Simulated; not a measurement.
# Single-point calculation of LaMgNi$_{4}$ (part 1 of 2)

- system: LaMgNi$_{4}$ (F-43m, 24 atoms in the cell)
- method: DFT PBE, scalar-relativistic, plane waves, PAW, no spin polarisation

The structure derives from a Materials Project entry. It belongs to a series of runs on one base structure; here: the perfect crystal in a cell of 24 atoms. Figures and captions count atoms from 1; the log counts them from 0 in places.

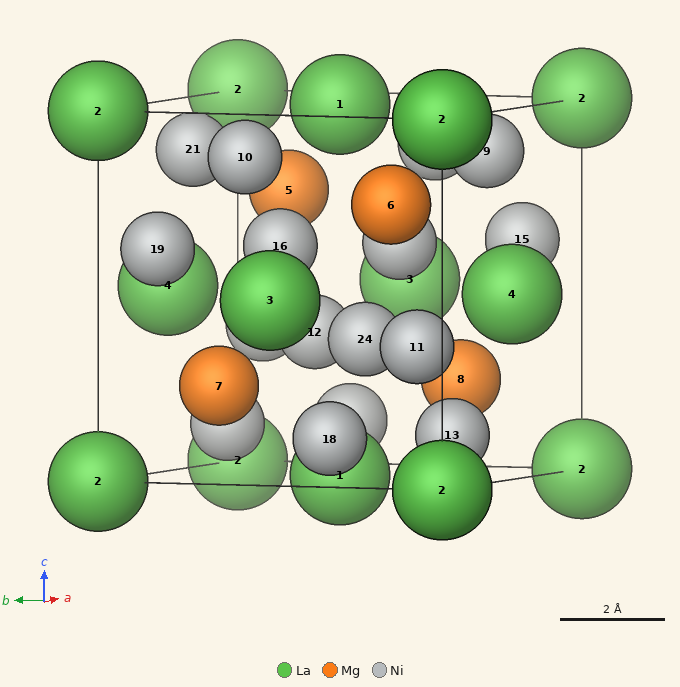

Figure 1. The structure as given in the input (spheres-only view of the cell of the calculation, seen at an oblique angle; atoms are numbered from 1 in the order of the input). An atom can appear more than once, as a periodic image.

## Input file
```yaml
crystal:
  lattice:
    - [7.1453079091, 0.0, 0.0]
    - [0.0, -7.1453079091, 0.0]
    - [0.0, 0.0, -7.1453079091]
  atoms:
    - { symbol: La, position: [0.5, 0.5, 0.0] }
    - { symbol: La, position: [0.0, 0.0, 0.0] }
    - { symbol: La, position: [0.0, 0.5, 0.5] }
    - { symbol: La, position: [0.5, 1.0, 0.5] }
    - { symbol: Mg, position: [0.75, 0.75, 0.75] }
    - { symbol: Mg, position: [0.25, 0.25, 0.75] }
    - { symbol: Mg, position: [0.25, 0.75, 0.25] }
    - { symbol: Mg, position: [0.75, 0.25, 0.25] }
    - { symbol: Ni, position: [0.623260271, 0.123260271, 0.876739729] }
    - { symbol: Ni, position: [0.123260271, 0.623260271, 0.876739729] }
    - { symbol: Ni, position: [0.123260271, 0.123260271, 0.376739729] }
    - { symbol: Ni, position: [0.623260271, 0.623260271, 0.376739729] }
    - { symbol: Ni, position: [0.376739729, 0.123260271, 0.123260271] }
    - { symbol: Ni, position: [0.876739729, 0.623260271, 0.123260271] }
    - { symbol: Ni, position: [0.876739729, 0.123260271, 0.623260271] }
    - { symbol: Ni, position: [0.376739729, 0.623260271, 0.623260271] }
    - { symbol: Ni, position: [0.623260271, 0.876739729, 0.123260271] }
    - { symbol: Ni, position: [0.123260271, 0.376739729, 0.123260271] }
    - { symbol: Ni, position: [0.123260271, 0.876739729, 0.623260271] }
    - { symbol: Ni, position: [0.623260271, 0.376739729, 0.623260271] }
    - { symbol: Ni, position: [0.376739729, 0.876739729, 0.876739729] }
    - { symbol: Ni, position: [0.876739729, 0.376739729, 0.876739729] }
    - { symbol: Ni, position: [0.876739729, 0.876739729, 0.376739729] }
    - { symbol: Ni, position: [0.376739729, 0.376739729, 0.376739729] }
basis:
  ecutwfc: 420
  xc_grid: 2
kpoints:
  mp_grid: { grid: [3, 3, 3], shift: [0.0, 0.0, 0.0] }
hamiltonian:
  xc: pbe
scf:
  occupations: { method: gaussian, width: 0.05 }
output:
  forces: true
  stress: true
  eigenvalues: true
```

Hardware: 8 threads of Intel Xeon @ 2.50GHz (Skylake/Cascade Lake), 32 GiB of memory available, shared host.

Run as:
```bash
dft run input.yaml --threads 8 --pin off --max-ram 14336MiB --backend cpu --events-out ev --progress --plain --runs-dir out
```

## Log
```
Engine: dft, x86_64-unknown-linux-gnu
Pseudopotentials: kind: paw
Pseudopotential: La, paw, valence charge 11, recommended cutoff 420 eV (normal), La.paw
Pseudopotential: Mg, paw, valence charge 10, recommended cutoff 420 eV (normal), Mg.paw
Pseudopotential: Ni, paw, valence charge 18, recommended cutoff 420 eV (normal), Ni.paw
Functional definition: PBE
  parameter kappa = 0.804
  parameter beta = 0.06672455060314922
  exchange = pbe_x(kappa = kappa, mu = beta*pi^2/3)
  correlation = pbe_c(beta = beta)
Crystal: 24 atoms, lattice volume = 364.807 Å³
Basis set: ecut = 420 eV, 7123 PW (Γ), exchange–correlation on 96×96×96 points (8 copies of the dense FFT grid, shifted against one another)
Bands: 224, of which v1, the nominal top of the filled ones, is band 186 counted from 1 (185 counted from 0)
Symmetry: 96 space group operations
Space group: F-43m (ITA 216), of the structure as read, at distance tolerance 7.1e-5 Å
k-points: 4 of 27 (time reversal used)
Non-local potential: La, projectors of the file, l = 0: 3, l = 1: 2, l = 2: 2, l = 3: 3
Non-local potential: Mg, projectors of the file, l = 0: 3, l = 1: 2, l = 2: 1
Non-local potential: Ni, projectors of the file, l = 0: 3, l = 1: 2, l = 2: 3, l = 3: 1
PAW form: soft (Blöchl's): semilocal exchange-correlation on the pseudo side does not see the compensation charge
PAW one-centre angular grid: La, 590 points (default); XC on 64 Gauss nodes
PAW one-centre angular grid: Mg, 110 points (default); XC on 64 Gauss nodes
PAW one-centre angular grid: Ni, 590 points (default); XC on 64 Gauss nodes
Initial density: superposition of atomic densities (neutral atoms: chi_scale 0, normalization atom), corrected by the library's trained network
Initial wavefunctions: pseudopotential atomic-orbital guess
Functional: x = pbe(κ = 0.804, μ = 0.2195149727645171), c = pbe(β = 0.06672455060314922)
SCF iter   1: F=—  HF=-126138.455000 eV  |F-HF|=—  |Δ(HF+E_count)|=         —  Δρ=6.34e-3  dr2=8.15e-2  ethr=1.77e-3  ⟨swp⟩=5.8  Hψ=2966  notcnv=0  defer=31
preconditioner: auto → Kerker (q_TF=auto, 2.737 Å⁻¹)  [metal: Δε(μ)=0.042 eV  Ē_g=5.807 eV  σ=0.050 eV  W_gap=0.39  n_scr=122 (ndim 8)  ℏωp=27.8 eV  f_vac=0.000  D(μ)=34.11/eV (n_scr^D=436)]
SCF iter   2: F=—  HF=-126138.436444 eV  |F-HF|=—  |Δ(HF+E_count)|=   1.86e-2  Δρ=2.23e-3  dr2=1.41e-2  ethr=2.19e-5  ⟨swp⟩=3.0  Hψ=1601  notcnv=0  defer=60
SCF iter   3: F=—  HF=-126138.434197 eV  |F-HF|=—  |Δ(HF+E_count)|=   2.25e-3  Δρ=4.68e-4  dr2=1.20e-3  ethr=3.79e-6  ⟨swp⟩=2.0  Hψ=1073  notcnv=0  defer=60
SCF iter   4: F=—  HF=-126138.434022 eV  |F-HF|=—  |Δ(HF+E_count)|=   1.76e-4  Δρ=9.27e-5  dr2=4.72e-5  ethr=3.23e-7  ⟨swp⟩=2.0  Hψ=1235  notcnv=0  defer=34
automatic band count: iteration 4 solves 215 bands in place of 224: the levels show a gap, and the empty bands left out lie too high to hold charge; the band table lists the bands solved (type scf.n_extra_bands for more)
SCF iter   5: F=—  HF=-126138.434588 eV  |F-HF|=—  |Δ(HF+E_count)|=   5.66e-4  Δρ=4.60e-5  dr2=6.94e-6  ethr=1.27e-8  ⟨swp⟩=2.0  Hψ=1519  notcnv=0  defer=34
SCF iter   6: F=—  HF=-126138.434586 eV  |F-HF|=—  |Δ(HF+E_count)|=   1.98e-6  Δρ=3.64e-5  dr2=4.13e-6  ethr=1.86e-9  ⟨swp⟩=2.2  Hψ=1421  notcnv=0  defer=34
SCF iter   7: F=—  HF=-126138.434586 eV  |F-HF|=—  |Δ(HF+E_count)|=   4.57e-7  Δρ=1.22e-5  dr2=3.91e-7  ethr=1.11e-9  ⟨swp⟩=2.0  Hψ=971  notcnv=0  defer=34
SCF iter   8: F=-126138.434585 eV  HF=-126138.434586 eV  |F-HF|=3.60e-8  |Δ(HF+E_count)|=   1.22e-7  Δρ=2.74e-6  dr2=4.43e-8  ethr=2.69e-11  ⟨swp⟩=10.0  Hψ=3848  notcnv=0
SCF 1 converged in 8 iterations: F = -126138.434585 eV  dr2 = 4.43e-8
  greatest PAW one-centre occupation: 1.001 electrons in one spin orbital (limit 2), on the Ni atom at site 19 (counted from 0), in its partial waves of l = 1
```

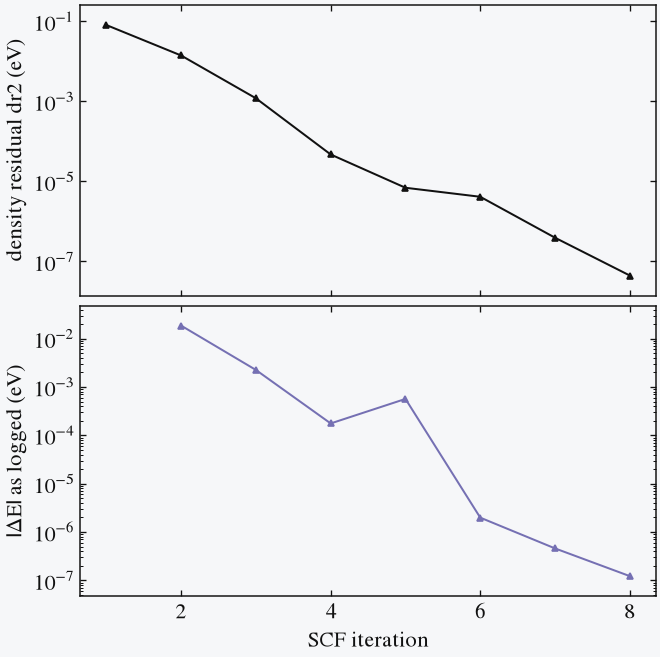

Figure 2. Convergence of the self-consistent field: density residual dr2 and size of the energy change against the SCF iteration. The residual falls at every step.

```
SCF converged after 8 iterations
Free energy (F): -126138.434585 eV
Harris-Foulkes:  -126138.434586 eV  (|F-HF|=3.60e-8)
Internal energy: -126138.392989 eV  (E = F + TS)
E sigma→0 (E₀):  -126138.413787 eV
Entropy (-TS):   -0.041597 eV (-1.733 meV/atom)
Fermi energy:    14.369608 eV
--- Per-component energies (eV) ---
  E_band       = -6565.765721
  E_kinetic    = 5625.415982
  E_local      = -75624.430430  (includes V_loc(G=0)·N_el)
  E_nonlocal   = 10960.580697
  E_hartree    = 31901.482635
  E_xc         = -2034.585188
  E_vxc        = -2495.193162  (∫ρ·V_xc dr)
  E_paw        = -48945.215556  (= ΣΔE_a)
  E_vpaw       = -8835.119881  (= ΣTr[D̂ρ^β])
  E_aug_tail   = 0.008069  (compensation charges beyond the density's cutoff)
  E_ewald      = -48021.649198
  E_smearing   = -0.041597  (= −TS)
  E_closure    = 0.000000  (closes the sum)
  Σ components = -126138.434585   (vs F -126138.434585, Δ=0.00e0)
--- Forces (eV/Å), atoms counted from 1 ---
  atom   1  La    -0.00000000     0.00000000     0.00000000
  atom   2  La    -0.00000000     0.00000000     0.00000000
  atom   3  La    -0.00000000    -0.00000000     0.00000000
  atom   4  La    -0.00000000     0.00000000    -0.00000000
  atom   5  Mg     0.00000000    -0.00000000     0.00000000
  atom   6  Mg     0.00000000     0.00000000    -0.00000000
  atom   7  Mg     0.00000000     0.00000000     0.00000000
  atom   8  Mg     0.00000000     0.00000000    -0.00000000
  atom   9  Ni    -0.00403480     0.00403480    -0.00403480
  atom  10  Ni    -0.00403480     0.00403480    -0.00403480
  atom  11  Ni    -0.00403480     0.00403480    -0.00403480
  atom  12  Ni    -0.00403480     0.00403480    -0.00403480
  atom  13  Ni     0.00403480     0.00403480     0.00403480
  atom  14  Ni     0.00403480     0.00403480     0.00403480
  atom  15  Ni     0.00403480     0.00403480     0.00403480
  atom  16  Ni     0.00403480     0.00403480     0.00403480
  atom  17  Ni    -0.00403480    -0.00403480     0.00403480
  atom  18  Ni    -0.00403480    -0.00403480     0.00403480
  atom  19  Ni    -0.00403480    -0.00403480     0.00403480
  atom  20  Ni    -0.00403480    -0.00403480     0.00403480
  atom  21  Ni     0.00403480    -0.00403480    -0.00403480
  atom  22  Ni     0.00403480    -0.00403480    -0.00403480
  atom  23  Ni     0.00403480    -0.00403480    -0.00403480
  atom  24  Ni     0.00403480    -0.00403480    -0.00403480
  max |Σ_I F_I| component: 6.33e-17 eV/Å
--- Stress (GPa, compression-positive) ---
       -0.072894      -0.000000      -0.000000
        0.000000      -0.072894      -0.000000
        0.000000       0.000000      -0.072894
  P = ⅓ Tr σ = -0.0729 GPa (-0.729 kbar)
--- Band table (eV) ---
  k-point 0: bands = ["-88.3461", "-88.3385", "-88.3385", "-88.3385", "-88.3350", "-88.3350", "-88.3350", "-88.3274", "-88.3274", "-88.3274", "-88.3274", "-88.3274", "-88.3274", "-88.3274", "-88.3274", "-88.3274", "-61.0411", "-61.0411", "-61.0411", "-61.0411", "-48.9279", "-48.8716", "-48.8716", "-48.8716", "-48.8523", "-48.8523", "-48.8523", "-48.8070", "-48.8070", "-48.8070", "-48.7936", "-48.7936", "-48.7936", "-48.7936", "-48.7936", "-48.7936", "-48.7091", "-48.7091", "-48.7048", "-48.7048",
      "-48.7048", "-48.7018", "-48.7018", "-48.7018", "-48.6911", "-48.6911", "-48.6911", "-48.6911", "-48.6911", "-48.6911", "-48.6862", "-48.6862", "-48.6862", "-48.6860", "-48.6860", "-48.6860", "-48.6777", "-48.6777", "-48.6777", "-48.6631", "-48.6631", "-48.6631", "-48.6631", "-48.6631", "-48.6631", "-48.6547", "-48.6547", "-48.6547", "-27.7986", "-27.7986", "-27.7986", "-27.7985", "-27.7985", "-27.7985", "-27.7985", "-27.7985", "-27.7985", "-27.7984", "-27.7984", "-27.7984",
      "-17.1476", "-17.1367", "-17.1367", "-17.1367", "-1.2851", "-1.2851", "-1.2851", "-1.1825", "-1.1825", "-1.1825", "-1.1825", "-1.1825", "-1.1825", "-1.1320", "-1.1320", "-1.1320", "7.3635", "9.5363", "9.5363", "9.5363", "10.5705", "10.5705", "10.5705", "10.8421", "10.8421", "10.8421", "10.8906", "11.2365", "11.2365", "11.2365", "11.8806", "11.8806", "11.8806", "11.9657", "11.9657", "11.9657", "11.9657", "11.9657", "11.9657", "12.0371",
      "12.0371", "12.0371", "12.1800", "12.1800", "12.2458", "12.2458", "12.2458", "12.3841", "12.3841", "12.3841", "12.5333", "12.5333", "12.5333", "12.5462", "12.5462", "12.5462", "12.6167", "12.6167", "12.6167", "12.6167", "12.6167", "12.6167", "12.8815", "12.8815", "12.8815", "12.8815", "12.8815", "12.8815", "12.8937", "12.8937", "12.8937", "12.9706", "12.9706", "12.9706", "13.2002", "13.2002", "13.2002", "13.2002", "13.2002", "13.2002",
      "13.5941", "13.5941", "13.5941", "13.6224", "13.6224", "13.6656", "13.6656", "13.6656", "13.7185", "13.7185", "13.7185", "13.7185", "13.7185", "13.7185", "13.7198", "13.7198", "13.7198", "13.7802", "13.7802", "13.7802", "14.1846", "14.1846", "14.1846", "14.4400", "14.4400", "14.4400", "14.5754", "14.5754", "14.5754", "14.9407", "15.0340", "15.0340", "16.0116", "16.0116", "16.0116", "16.0116", "16.0116", "16.0116", "16.0325", "16.0325",
      "16.0325", "17.3670", "17.3670", "17.3670", "17.4959", "17.4959", "17.4959", "17.4959", "17.4959", "17.4959", "17.4973", "17.5058", "17.5058", "17.5058", "17.5606"]
```

Time and hardware: the PBE single point behind this (24 atoms in its input) took 5.7 s of wall time on 8 threads of Intel Xeon Platinum 8259CL (Skylake/Cascade Lake). The machine was shared, and the program was a development build.
